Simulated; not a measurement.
## The vacancy V_O in GaBO3 (R-3c) at charge 0

Aim: the structure, spin and electronic states of V_O in GaBO3 (R-3c) with charge 0. The model is a cell of 80 host atoms with 1 O taken out.

Main program and level: unnamed code; plane-wave PAW DFT, PBEsol; relaxation and single points of a defect supercell.

### 1. Set-up

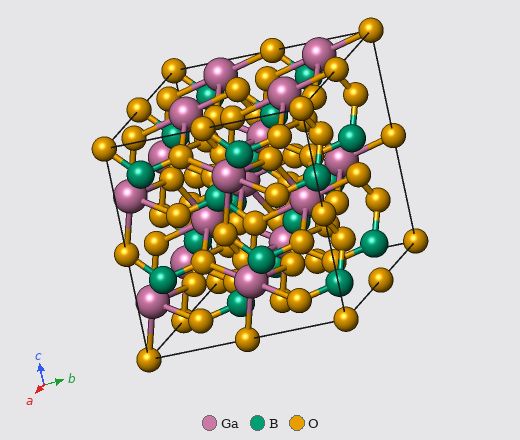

Start, viewed slightly off an axis; gallium pink, boron teal, oxygen orange. Bonds to atoms that aren't drawn are left out. Some periodic images of atoms are drawn too.

The cell holds 79 atoms: 16 Ga, 16 B and 47 O. Its edges and angles: a = 10.832 Å, b = 10.832 Å, c = 10.832 Å, α = 50.1°, β = 50.1°, γ = 50.1°. It derives from GaBO3 (space group R-3c). Nearest the centre at fractional (0.625, 0.474, 0.276): B62 at 1.38 Å, Ga41 at 1.99 Å, Ga71 at 1.99 Å, O25 at 2.39 Å, O76 at 2.39 Å, O67 at 2.75 Å, O28 at 2.75 Å, O15 at 2.78 Å.

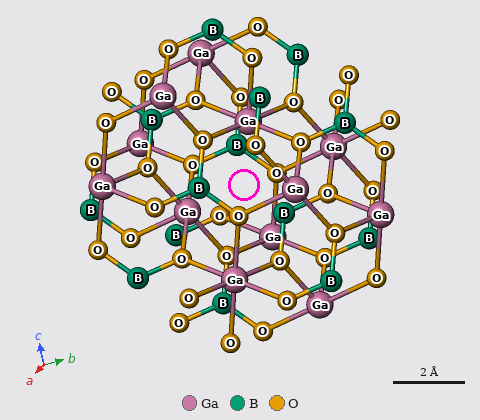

The atoms within 5 Å of the centre. A ring marks the centre wherever it is empty.

As a file:

```xyz
79
Lattice="4.5849 2.6471 9.4498 -4.5849 2.6471 9.4498 0.0000 -5.2942 9.4498" Properties=species:S:1:pos:R:3 pbc="T T T"
Ga    0.0000    0.0000    7.0874
Ga    0.0000    0.0000    0.0000
B     0.0000    0.0000    3.5437
B     0.0000    0.0000   10.6311
O     0.9120    1.3235    8.2686
O    -1.6022    0.1281    8.2686
O     0.6902   -1.4516    8.2686
O     1.6022   -0.1281    5.9062
O    -0.6902    1.4516    5.9062
O    -0.9120   -1.3235    5.9062
Ga    0.0000   -2.6471   11.8123
Ga    0.0000   -2.6471    4.7249
B     0.0000   -2.6471    8.2686
B     0.0000   -2.6471   15.3560
O     0.9120   -1.3235   12.9935
O    -1.6022   -2.5190   12.9935
O     0.6902   -4.0987   12.9935
O     1.6022   -2.7752   10.6311
O    -0.6902   -1.1955   10.6311
O    -0.9120   -3.9706   10.6311
Ga   -2.2925    1.3235   11.8123
Ga   -2.2925    1.3235    4.7249
B    -2.2925    1.3235    8.2686
B    -2.2925    1.3235   15.3560
O    -1.3804    2.6471   12.9935
O    -3.8947    1.4516   12.9935
O    -1.6022   -0.1281   12.9935
O    -0.6902    1.1955   10.6311
O    -2.9827    2.7752   10.6311
O    -3.2045    0.0000   10.6311
Ga   -2.2925   -1.3235   16.5372
Ga   -2.2925   -1.3235    9.4498
B    -2.2925   -1.3235   12.9935
B    -2.2925   -1.3235   20.0809
O    -1.3804    0.0000   17.7185
O    -3.8947   -1.1955   17.7185
O    -1.6022   -2.7752   17.7185
O    -0.6902   -1.4516   15.3560
O    -2.9827    0.1281   15.3560
O    -3.2045   -2.6471   15.3560
Ga    2.2925    1.3235   11.8123
Ga    2.2925    1.3235    4.7249
B     2.2925    1.3235    8.2686
B     2.2925    1.3235   15.3560
O     3.2045    2.6471   12.9935
O     2.9827   -0.1281   12.9935
O     3.8947    1.1955   10.6311
O     1.6022    2.7752   10.6311
O     1.3804    0.0000   10.6311
Ga    2.2925   -1.3235   16.5372
Ga    2.2925   -1.3235    9.4498
B     2.2925   -1.3235   12.9935
B     2.2925   -1.3235   20.0809
O     3.2045    0.0000   17.7185
O     0.6902   -1.1955   17.7185
O     2.9827   -2.7752   17.7185
O     3.8947   -1.4516   15.3560
O     1.6022    0.1281   15.3560
O     1.3804   -2.6471   15.3560
Ga    0.0000    2.6471   16.5372
Ga    0.0000    2.6471    9.4498
B     0.0000    2.6471   12.9935
B     0.0000    2.6471   20.0809
O     0.9120    3.9706   17.7185
O    -1.6022    2.7752   17.7185
O     0.6902    1.1955   17.7185
O     1.6022    2.5190   15.3560
O    -0.6902    4.0987   15.3560
O    -0.9120    1.3235   15.3560
Ga    0.0000    0.0000   21.2622
Ga    0.0000    0.0000   14.1748
B     0.0000    0.0000   17.7185
B     0.0000    0.0000   24.8058
O     0.9120    1.3235   22.4434
O    -1.6022    0.1281   22.4434
O     0.6902   -1.4516   22.4434
O     1.6022   -0.1281   20.0809
O    -0.6902    1.4516   20.0809
O    -0.9120   -1.3235   20.0809
```

Screening for the image-charge correction: ε∞ = (3.90, 3.90, 3.48), ε0 = (10.39, 10.39, 11.08), from a response run on this crystal (DFPT, PBEsol) at that run's own cell.

The cell's shortest repeat is 9.2 Å.

### 2. Relaxing the atoms, PBEsol

Random displacements of about 0.05 Å break the site symmetry at the start, so that the relaxation can reach a distorted minimum if there is one. Forces are taken at one point at (¼, ¼, ¼).

Input file q0.relax/input.yaml:

```yaml
crystal:
  lattice:
    - [2.29245231, 1.32354796, 4.72492267]
    - [-2.29245231, 1.32354796, 4.72492267]
    - [0.0, -2.64709591, 4.72492267]
  atoms:
    - { symbol: Ga, position: [0.5, 0.5, 0.5] }
    - { symbol: Ga, position: [0.0, 0.0, 0.0] }
    - { symbol: B, position: [0.25, 0.25, 0.25] }
    - { symbol: B, position: [0.75, 0.75, 0.75] }
    - { symbol: O, position: [0.94892307, 0.55107693, 0.25] }
    - { symbol: O, position: [0.25, 0.94892307, 0.55107693] }
    - { symbol: O, position: [0.55107693, 0.25, 0.94892307] }
    - { symbol: O, position: [0.75, 0.05107693, 0.44892307] }
    - { symbol: O, position: [0.44892307, 0.75, 0.05107693] }
    - { symbol: O, position: [0.05107693, 0.44892307, 0.75] }
  supercell: [2, 2, 2]
  defects: [{ vacancy: 45 }]
basis:
  ecutwfc: 420
  xc_grid: 2
hamiltonian:
  xc: pbesol
kpoints:
  mp_grid: { grid: [1, 1, 1], shift: [0.25, 0.25, 0.25] }
scf:
  occupations: { method: fixed }
  max_iter: 100
output:
  forces: true
  charged_corrections: { epsilon: [3.9, 3.9, 3.48], static_epsilon: [10.39, 10.39, 11.08] }
relax:
  f_tol: 0.02
  max_steps: 80
  random_displacement: { amplitude: 0.05, seed: 7165 }
checkpoint:
  write: "../q0.relax.run"
  compress: false
  write_wavefunctions: true
  write_every: 100000
```

Started as:

```console
dft run input.yaml --threads 4 --pin off --max-ram 7536MiB --backend cpu --events-out ev --progress --plain --runs-dir out
```

Numbers of over 12 decimals in the logs are rounded to 6 here.

Log:

```text
[... repeated set-up lines and file paths are left out, and long positions are rounded to six places ...]
Engine: dft, x86_64-unknown-linux-gnu
Pseudopotentials: kind: paw
Pseudopotential: Ga, paw, valence charge 13, recommended cutoff 420 eV (normal), Ga.paw
Pseudopotential: B, paw, valence charge 3, recommended cutoff 420 eV (normal), B.paw
Pseudopotential: O, paw, valence charge 6, recommended cutoff 420 eV (normal), O.paw
Functional definition: PBEsol
  exchange = pbesol_x
  correlation = pbesol_c
Crystal: 79 atoms, lattice volume = 688.139 Å³
Basis set: ecut = 420 eV, 13447 PW (Γ), exchange–correlation on 150×150×150 points (8 copies of the dense FFT grid, shifted against one another)
Bands: 348, of which v1, the nominal top of the filled ones, is band 269 counted from 1 (268 counted from 0)
Symmetry: 1 space group operations
k-points: 1
Non-local potential: Ga, projectors of the file, l = 0: 2, l = 1: 2, l = 2: 3, l = 3: 1
Non-local potential: B, projectors of the file, l = 0: 2, l = 1: 2, l = 2: 1
Non-local potential: O, projectors of the file, l = 0: 2, l = 1: 2, l = 2: 1
PAW form: soft (Blöchl's): semilocal exchange-correlation on the pseudo side does not see the compensation charge
PAW frozen core: Ga, regenerated for the run's functional, and the local potential with it (the file was generated under x = pbe(κ = 0.804, μ = 0.219515), c = pbe(β = 0.066725))
PAW frozen core: B, regenerated for the run's functional, and the local potential with it (the file was generated under x = pbe(κ = 0.804, μ = 0.219515), c = pbe(β = 0.066725))
PAW frozen core: O, regenerated for the run's functional, and the local potential with it (the file was generated under x = pbe(κ = 0.804, μ = 0.219515), c = pbe(β = 0.066725))
PAW one-centre angular grid: Ga, 590 points (default); XC on 64 Gauss nodes
PAW one-centre angular grid: B, 110 points (default); XC on 64 Gauss nodes
PAW one-centre angular grid: O, 110 points (default); XC on 64 Gauss nodes
Initial density: superposition of atomic densities (neutral atoms: chi_scale 0, normalization atom), corrected by the library's trained network
Initial wavefunctions: pseudopotential atomic-orbital guess
Functional: x = pbesol(κ = 0.804, μ = 0.123457), c = pbesol(β = 0.046)
SCF iter   1: F=—  HF=-88740.758378 eV  |F-HF|=—  |Δ(HF+E_count)|=         —  Δρ=1.54e-2  dr2=1.42e0  ethr=1.77e-3  ⟨swp⟩=5.0  Hψ=1079  notcnv=0  defer=77
preconditioner: auto → Resta (q_TF=auto, 2.619 Å⁻¹)  ε∞=4.3  [insulator: Δε(μ)=2.766 eV  Ē_g=18.025 eV  n_scr=210 (ndim 8)  ℏωp=32.8 eV  f_vac=0.000  ε∞_Penn≈4.3]
SCF iter   2: F=—  HF=-88740.358036 eV  |F-HF|=—  |Δ(HF+E_count)|=   4.00e-1  Δρ=2.79e-3  dr2=8.44e-2  ethr=2.64e-4  ⟨swp⟩=2.0  Hψ=503  notcnv=0  defer=77
SCF iter   3: F=—  HF=-88740.343141 eV  |F-HF|=—  |Δ(HF+E_count)|=   1.49e-2  Δρ=1.43e-3  dr2=2.18e-2  ethr=1.57e-5  ⟨swp⟩=4.0  Hψ=542  notcnv=0  defer=77
SCF iter   4: F=—  HF=-88740.338795 eV  |F-HF|=—  |Δ(HF+E_count)|=   4.35e-3  Δρ=4.85e-4  dr2=1.36e-3  ethr=4.05e-6  ⟨swp⟩=3.0  Hψ=445  notcnv=0  defer=77
SCF iter   5: F=—  HF=-88740.339218 eV  |F-HF|=—  |Δ(HF+E_count)|=   4.23e-4  Δρ=1.75e-4  dr2=1.93e-4  ethr=2.53e-7  ⟨swp⟩=2.0  Hψ=613  notcnv=0  defer=77
SCF iter   6: F=—  HF=-88740.339211 eV  |F-HF|=—  |Δ(HF+E_count)|=   6.61e-6  Δρ=4.51e-5  dr2=1.35e-5  ethr=3.58e-8  ⟨swp⟩=2.0  Hψ=495  notcnv=0  defer=77
SCF iter   7: F=-88740.339211 eV  HF=-88740.339213 eV  |F-HF|=2.38e-6  |Δ(HF+E_count)|=   1.95e-6  Δρ=2.34e-5  dr2=2.79e-6  ethr=1.86e-9  ⟨swp⟩=4.0  Hψ=997  notcnv=0
SCF 1 converged in 7 iterations: F = -88740.339211 eV  dr2 = 2.79e-6
  greatest PAW one-centre occupation: 0.998 electrons in one spin orbital (limit 2), on the Ga atom at site 10 (counted from 0), in its partial waves of l = 2
relax step   1: F+E_penalty+E_count = -88740.33921062 eV  Δ(F+E_penalty+E_count) = +0.000e0 eV  max|allowed force component| = 3.417e0 eV/Å  Δτ_max = 0.0000 Å  (7 SCF iters, dr2 threshold 1.00e-5 eV, accepted)
[... the SCF cycles and remarks between the steps are left out from here to the last step ...]
relax step   2: F+E_penalty+E_count = -88741.92299705 eV  Δ(F+E_penalty+E_count) = -1.584e0 eV  max|allowed force component| = 1.891e0 eV/Å  Δτ_max = 0.0891 Å  (6 SCF iters, dr2 threshold 1.00e-4 eV, accepted)
relax step   3: F+E_penalty+E_count = -88742.48483999 eV  Δ(F+E_penalty+E_count) = -5.618e-1 eV  max|allowed force component| = 5.887e-1 eV/Å  Δτ_max = 0.0622 Å  (6 SCF iters, dr2 threshold 1.00e-4 eV, accepted)
relax step   4: F+E_penalty+E_count = -88742.57650671 eV  Δ(F+E_penalty+E_count) = -9.167e-2 eV  max|allowed force component| = 2.139e-1 eV/Å  Δτ_max = 0.0200 Å  (5 SCF iters, dr2 threshold 3.36e-5 eV, accepted)
relax step   5: F+E_penalty+E_count = -88742.60827027 eV  Δ(F+E_penalty+E_count) = -3.176e-2 eV  max|allowed force component| = 1.001e-1 eV/Å  Δτ_max = 0.0178 Å  (5 SCF iters, dr2 threshold 4.43e-6 eV, accepted)
relax step   6: F+E_penalty+E_count = -88742.61240286 eV  Δ(F+E_penalty+E_count) = -4.133e-3 eV  max|allowed force component| = 6.650e-2 eV/Å  Δτ_max = 0.0115 Å  (6 SCF iters, dr2 threshold 1.32e-6 eV, accepted)
relax step   7: F+E_penalty+E_count = -88742.61337986 eV  Δ(F+E_penalty+E_count) = -9.770e-4 eV  max|allowed force component| = 2.903e-2 eV/Å  Δτ_max = 0.0099 Å  (5 SCF iters, dr2 threshold 9.68e-7 eV, accepted)
relax step   8: F+E_penalty+E_count = -88742.61367059 eV  Δ(F+E_penalty+E_count) = -2.907e-4 eV  max|allowed force component| = 1.496e-2 eV/Å  Δτ_max = 0.0027 Å  (6 SCF iters, accepted)
relax step   9: F+E_penalty+E_count = -88742.61374470 eV  Δ(F+E_penalty+E_count) = -7.412e-5 eV  max|allowed force component| = 8.860e-3 eV/Å  Δτ_max = 0.0017 Å  (5 SCF iters, accepted)
relax step  10: F+E_penalty+E_count = -88742.61378644 eV  Δ(F+E_penalty+E_count) = -4.173e-5 eV  max|allowed force component| = 9.740e-3 eV/Å  Δτ_max = 0.0022 Å  (5 SCF iters, accepted)
relax step  11: F+E_penalty+E_count = -88742.61389423 eV  Δ(F+E_penalty+E_count) = -1.078e-4 eV  max|allowed force component| = 2.695e-2 eV/Å  Δτ_max = 0.0064 Å  (6 SCF iters, accepted)
relax step  12: F+E_penalty+E_count = -88742.61457152 eV  Δ(F+E_penalty+E_count) = -6.773e-4 eV  max|allowed force component| = 1.281e-1 eV/Å  Δτ_max = 0.0395 Å  (7 SCF iters, dr2 threshold 7.26e-7 eV, accepted)
relax step  13: F+E_penalty+E_count = -88742.61545536 eV  Δ(F+E_penalty+E_count) = -8.838e-4 eV  max|allowed force component| = 1.826e-1 eV/Å  Δτ_max = 0.0249 Å  (5 SCF iters, dr2 threshold 1.64e-5 eV, accepted)
relax step  14: F+E_penalty+E_count = -88742.61568742 eV  Δ(F+E_penalty+E_count) = -2.321e-4 eV  max|allowed force component| = 1.838e-1 eV/Å  Δτ_max = 0.0020 Å  (3 SCF iters, dr2 threshold 3.34e-5 eV, accepted)
relax step  15: F+E_penalty+E_count = -88742.48125947 eV  Δ(F+E_penalty+E_count) = +1.344e-1 eV  max|allowed force component| = 9.096e-1 eV/Å  Δτ_max = 0.1469 Å  (6 SCF iters, dr2 threshold 3.38e-5 eV, rejected (line search))
relax step  16: F+E_penalty+E_count = -88742.62993850 eV  Δ(F+E_penalty+E_count) = -1.425e-2 eV  max|allowed force component| = 5.368e-2 eV/Å  Δτ_max = 0.0705 Å  (8 SCF iters, accepted)
relax step  17: F+E_penalty+E_count = -88742.63352849 eV  Δ(F+E_penalty+E_count) = -3.590e-3 eV  max|allowed force component| = 1.381e-1 eV/Å  Δτ_max = 0.0977 Å  (8 SCF iters, accepted)
relax step  18: F+E_penalty+E_count = -88742.54764380 eV  Δ(F+E_penalty+E_count) = +8.588e-2 eV  max|allowed force component| = 6.629e-1 eV/Å  Δτ_max = 0.0611 Å  (7 SCF iters, dr2 threshold 1.63e-6 eV, rejected (line search))
relax step  19: F+E_penalty+E_count = -88742.63364759 eV  Δ(F+E_penalty+E_count) = -1.191e-4 eV  max|allowed force component| = 1.650e-1 eV/Å  Δτ_max = 0.0306 Å  (8 SCF iters, accepted)
relax step  20: F+E_penalty+E_count = -88742.63704808 eV  Δ(F+E_penalty+E_count) = -3.400e-3 eV  max|allowed force component| = 9.097e-2 eV/Å  Δτ_max = 0.0259 Å  (4 SCF iters, dr2 threshold 2.72e-5 eV, accepted)
relax step  21: F+E_penalty+E_count = -88742.63817735 eV  Δ(F+E_penalty+E_count) = -1.129e-3 eV  max|allowed force component| = 3.760e-2 eV/Å  Δτ_max = 0.0075 Å  (5 SCF iters, dr2 threshold 2.51e-6 eV, accepted)
SCF iter   1: F=—  HF=-88742.637585 eV  |F-HF|=—  |Δ(HF+E_count)|=         —  Δρ=4.89e-4  dr2=6.67e-4  ethr=1.57e-6  ⟨swp⟩=4.0  Hψ=706  notcnv=0  defer=77
SCF iter   2: F=—  HF=-88742.637438 eV  |F-HF|=—  |Δ(HF+E_count)|=   1.47e-4  Δρ=2.42e-4  dr2=1.53e-4  ethr=1.24e-7  ⟨swp⟩=2.0  Hψ=581  notcnv=0  defer=77
SCF iter   3: F=—  HF=-88742.637424 eV  |F-HF|=—  |Δ(HF+E_count)|=   1.41e-5  Δρ=4.15e-5  dr2=7.77e-6  ethr=2.84e-8  ⟨swp⟩=2.0  Hψ=495  notcnv=0  defer=75
SCF iter   4: F=—  HF=-88742.638499 eV  |F-HF|=—  |Δ(HF+E_count)|=   1.08e-3  Δρ=1.50e-5  dr2=1.41e-6  ethr=1.44e-9  ⟨swp⟩=2.0  Hψ=539  notcnv=0  defer=75
SCF iter   5: F=—  HF=-88742.638499 eV  |F-HF|=—  |Δ(HF+E_count)|=   2.39e-8  Δρ=5.82e-6  dr2=2.54e-7  ethr=2.63e-10  ⟨swp⟩=2.0  Hψ=527  notcnv=0  defer=75
SCF iter   6: F=-88742.638499 eV  HF=-88742.638499 eV  |F-HF|=1.42e-8  |Δ(HF+E_count)|=   2.34e-8  Δρ=2.16e-6  dr2=2.87e-8  ethr=1.86e-11  ⟨swp⟩=4.0  Hψ=1010  notcnv=0
SCF 22 converged in 6 iterations: F = -88742.638499 eV  dr2 = 2.87e-8
relax step  22: F+E_penalty+E_count = -88742.63849943 eV  Δ(F+E_penalty+E_count) = -3.221e-4 eV  max|allowed force component| = 8.996e-3 eV/Å  Δτ_max = 0.0049 Å  (6 SCF iters, accepted)
NSCF: frozen V_eff on 1 k-points
the band table was solved once a step of the walk had ended and its energy, with any forces and stress, was formed, with the checks that follow a solve (1388 applications of the Hamiltonian). They found nothing against the state; [...]
SCF converged after 6 iterations
Free energy (F): -88742.638499 eV
Harris-Foulkes:  -88742.638499 eV  (|F-HF|=1.42e-8)
Internal energy: -88742.638499 eV  (E = F + TS)
E sigma→0 (E₀):  -88742.638499 eV
Fermi energy:    8.556412 eV
--- Per-component energies (eV) ---
  E_band       = -623.196603
  E_kinetic    = 10923.471102
  E_local      = -44301.783847  (includes V_loc(G=0)·N_el)
  E_nonlocal   = 9438.536015
  E_hartree    = 18920.601921
  E_xc         = -4986.842404
  E_vxc        = -5883.348964  (∫ρ·V_xc dr)
  E_paw        = -39769.432214  (= ΣΔE_a)
  E_vpaw       = -8641.390648  (= ΣTr[D̂ρ^β])
  E_aug_tail   = 0.116247  (compensation charges beyond the density's cutoff)
  E_ewald      = -38983.006871
  E_core_change = 15.701552  (= ΣΔE_core)
  E_smearing   = -0.000000  (= −TS)
  E_closure    = -0.000000  (closes the sum)
  Σ components = -88742.638499   (vs F -88742.638499, Δ=0.00e0)
--- Forces (eV/Å), atoms counted from 1 ---
  atom   1  Ga    -0.00070501     0.00232464     0.00127399
  atom   2  Ga    -0.00126468    -0.00101451     0.00314861
  [... 12 atoms left out ...]
  atom  15  O     -0.00137853     0.00226890    -0.00252781
  [... 9 atoms left out ...]
  atom  25  O      0.00833335    -0.00513616    -0.00316983
  [... 2 atoms left out ...]
  atom  28  O     -0.00006102     0.00166364     0.00186766
  [... 12 atoms left out ...]
  atom  41  Ga    -0.00219335     0.00115140     0.00094979
  [... 3 atoms left out ...]
  atom  45  O     -0.00508257    -0.00230808    -0.00155394
  atom  46  O      0.00059954     0.00528521     0.00026263
  [... 15 atoms left out ...]
  atom  62  B      0.00077472     0.00467673     0.00234441
  [... 4 atoms left out ...]
  atom  67  O      0.00016132    -0.00267971    -0.00459127
  [... 3 atoms left out ...]
  atom  71  Ga    -0.00344133    -0.00149188    -0.00899555
  [... 4 atoms left out ...]
  atom  76  O     -0.00127259    -0.00823942    -0.00165823
  [... 3 atoms left out ...]
  max |Σ_I F_I| component: 2.78e-5 eV/Å
--- Band table (eV) ---
  k-point 0: bands = ["-12.3986", "-12.0497", "-11.5505", "-11.5329", [... 340 left out ...] "20.0779", "20.1438", "20.2982", "20.3960"]
--- Relaxed structure (22 steps of the walk, 20 accepted, 0 SCFs on fresh bases) ---
  F+E_penalty+E_count = -88742.63849943 eV   max|allowed force component| = 8.996e-3 eV/Å
  atoms:
    - { symbol: Ga, position: [0.250790, 0.252597, 0.247048] }
    - { symbol: Ga, position: [0.000630, -0.000425, -0.002646] }
    [... 12 atoms left out ...]
    - { symbol: O, position: [0.473962, 0.278207, 0.620828] }
    [... 9 atoms left out ...]
    - { symbol: O, position: [0.470113, 0.775325, 0.132244] }
    [... 2 atoms left out ...]
    - { symbol: O, position: [0.379503, 0.525966, 0.225458] }
    [... 12 atoms left out ...]
    - { symbol: Ga, position: [0.753779, 0.241584, 0.248346] }
    [... 3 atoms left out ...]
    - { symbol: O, position: [0.970743, 0.276938, 0.126735] }
    - { symbol: O, position: [0.773883, 0.128663, 0.472362] }
    [... 15 atoms left out ...]
    - { symbol: B, position: [0.617091, 0.623718, 0.145593] }
    [... 4 atoms left out ...]
    - { symbol: O, position: [0.874557, 0.526391, 0.224999] }
    [... 3 atoms left out ...]
    - { symbol: Ga, position: [0.519348, 0.504877, 0.458873] }
    [... 4 atoms left out ...]
    - { symbol: O, position: [0.766533, 0.615974, 0.995836] }
    [... 3 atoms left out ...]
```

Elapsed: 4.6 min, on 4 threads of Intel Xeon Platinum 8259CL at 2.50GHz (Skylake/Cascade Lake), shared host; peak memory 1.9 GiB.

The steps of the relaxation:

```csv
step,energy less that of the first step (eV),largest force component (eV/Å)
1,0.0000,3.4166
2,-1.5838,1.8913
3,-2.1456,0.5887
4,-2.2373,0.2139
5,-2.2691,0.1001
6,-2.2732,0.0665
7,-2.2742,0.0290
8,-2.2745,0.0150
9,-2.2745,0.0089
10,-2.2746,0.0097
11,-2.2747,0.0269
12,-2.2754,0.1281
13,-2.2762,0.1826
14,-2.2765,0.1838
15,-2.1420,0.9096
16,-2.2907,0.0537
17,-2.2943,0.1381
18,-2.2084,0.6629
19,-2.2944,0.1650
20,-2.2978,0.0910
21,-2.2990,0.0376
22,-2.2993,0.0090
```

Relaxation steps 15, 18 were tried and not accepted.

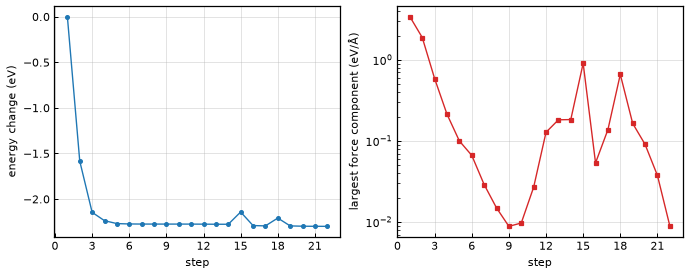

Energy and largest force along the relaxation.

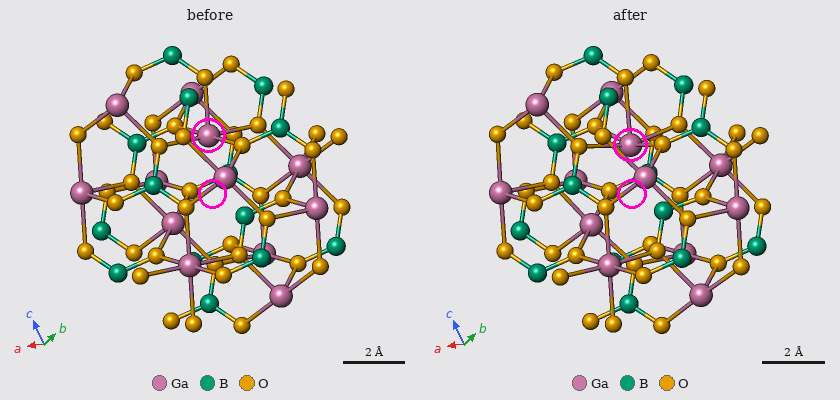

Before and after: the atoms that start within 5 Å of the centre. Ga71, which moves most, is ringed if it is among them. A ring with no atom in it marks the empty centre.

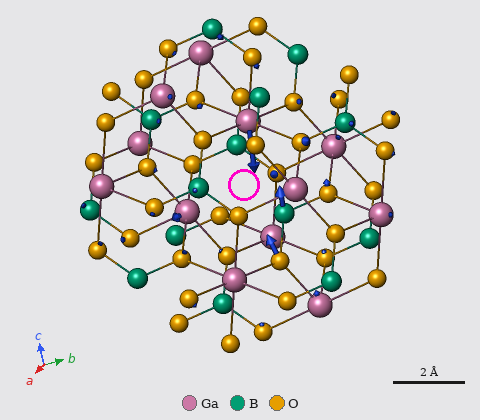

Displacements in the relaxation from the typed sites near the centre, exaggerated, the mean shift taken out; the longest in the cell stands for 0.33 Å. A ring marks the centre wherever it is empty.

The atoms that moved most (Å, from the sites as typed, ahead of the random displacement, the mean shift of all atoms taken out):

```csv
atom,dx,dy,dz,length
Ga71,0.072,0.282,-0.164,0.334
B62,-0.025,-0.133,0.103,0.171
O76,0.006,-0.161,0.027,0.163
Ga41,0.062,-0.004,-0.064,0.089
O69,-0.020,0.017,0.075,0.079
O28,0.024,0.008,0.052,0.058
O25,-0.013,-0.050,0.021,0.056
B14,-0.020,0.048,-0.014,0.054
```

The largest force component ends at 0.0090 eV/Å, within the tolerance of 0.02 eV/Å. The energy fell by 2.30 eV, counted from the randomly displaced start.

Neighbours of the ideal centre at the end:

| atom | distance (Å) |
| --- | --- |
| B62 | 1.288 |
| Ga71 | 1.674 |
| Ga41 | 2.075 |
| O76 | 2.230 |
| O25 | 2.383 |
| O28 | 2.690 |
| O67 | 2.753 |
| O46 | 2.755 |
| O15 | 2.755 |
| O45 | 2.756 |
| O27 | 2.804 |

[end of part 1 of 2]

[Logs are printed without paths, hosts, clocks, repeated set-up lines and the standing remarks that a program may print on its own settings, such as how far it seeks lower states.]

[Hosts, paths, dates, database ids (printed as entryN), source tags and the programs' standing remarks are cut or masked in the printed files.]

[A defect's name tells the site on which it was built; relaxed atoms can leave that site.]

[For some hosts the program warned that the k-mesh of the response run may be too coarse for force constants and the static dielectric constant; such warnings are not shown here.]
